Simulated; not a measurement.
# Magnetic order in a calculation of GdZnPO

GdZnPO (space group R3̄m, No. 166). Collinear spins, PBEsol+U. Arrows show the moments; their direction in space is only a way to draw them. Other atoms are drawn small. Thin lines mark a cell that repeats in the calculation.

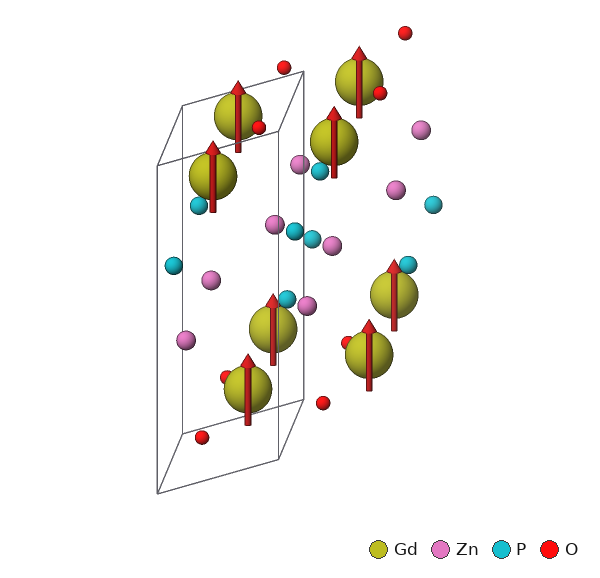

The Gd atoms carry 6.86 μB each, as the program attributes them to the atoms. All Gd moments point the same way: the order is ferromagnetic. Whether this order is the lowest in energy takes runs of other orders to tell.

Measured cost: 57 s on 4 threads of Arm Neoverse V2, shared host (SCF, PBEsol+U, spin-polarised, GdZnPO, 8 atoms, k-mesh 10×10×10, cutoff 420 eV).
